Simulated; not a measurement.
K$_{2}$PdF$_{4}$

Space group C2/m. The cell comes from a database of computed structures, not from a measurement.

```
CELL_PARAMETERS angstrom
9.44669 0.00000 0.00000
0.00000 5.92693 0.00000
-0.08111 0.00000 4.26212
ATOMIC_POSITIONS crystal
K 0.34892 0.00000 0.28010
K 0.84892 0.50000 0.28010
K 0.15108 0.50000 0.71990
K 0.65108 0.00000 0.71990
Pd 0.00000 0.00000 0.00000
Pd 0.50000 0.50000 0.00000
F 0.39176 0.26130 0.77830
F 0.89176 0.76130 0.77830
F 0.10824 0.76130 0.22170
F 0.60824 0.26130 0.22170
F 0.10824 0.23870 0.22170
F 0.60824 0.73870 0.22170
F 0.39176 0.73870 0.77830
F 0.89176 0.23870 0.77830
```

All numbers below come from an electronic-structure code, DFT r2SCAN, scalar-relativistic, plane waves, PAW.

**How does the converged density differ from a superposition of free atoms?**

F–Pd (1.98 Å): Δρ is −0.18 e/Å³ at the midpoint (close to a masked core, so read it with care).
- F–K (2.65 Å): Δρ is −0.009 e/Å³ at the midpoint, so little or no bond charge builds up halfway.
- K–K (3.39 Å): Δρ is −0.02 e/Å³ at the midpoint.
- K–Pd (3.48 Å): Δρ is −0.015 e/Å³ at the midpoint.
- Over the whole cell, outside the masked cores, the largest gain lies at the edge of the masked core of F, and the largest loss lies at the edge of the masked core of Pd.
- The rearranged charge, half the integral of |Δρ|, is about 0.24 e an atom.
- Bader charges: K +0.90, Pd +1.06 and F −0.71 e.

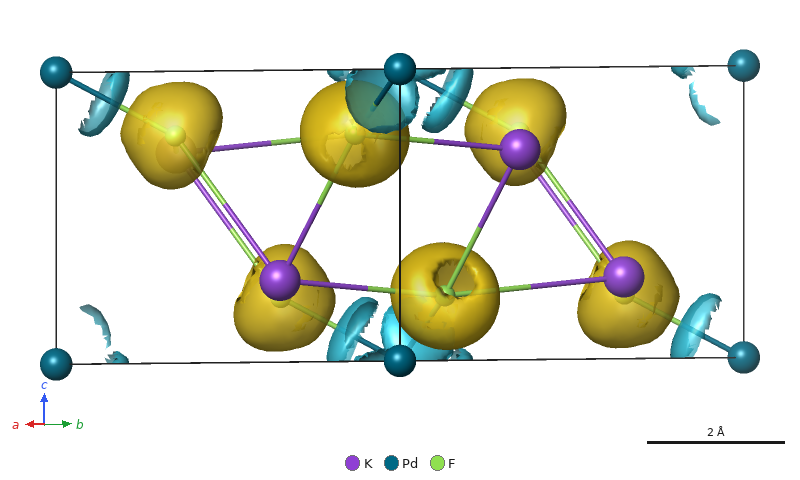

Computed deformation density: yellow surfaces at +0.08 and cyan ones at −0.08 e/Å³, in the conventional cell seen along [110] (the regions close to the nuclei are left out).

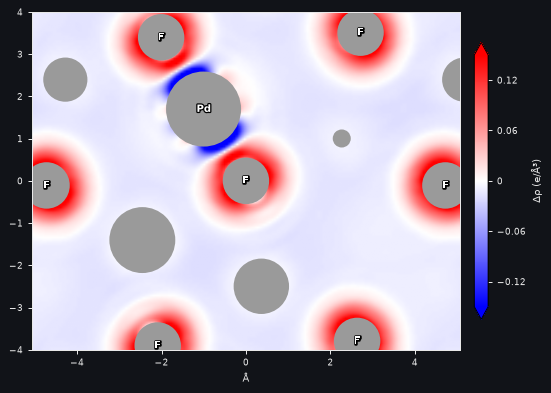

Computed deformation density: a map on the (011) plane of the conventional cell, with grey discs over the atomic cores.

Cores are masked to 1.0 Å (K), 0.9 Å (Pd) and 0.6 Å (F).

Core electrons are frozen (PAW), so the fields are smoothed inside the atomic spheres.

Cost of the run: 75 s on 2 threads of Arm Neoverse N1 (shared host), peak memory 0.82 GiB.
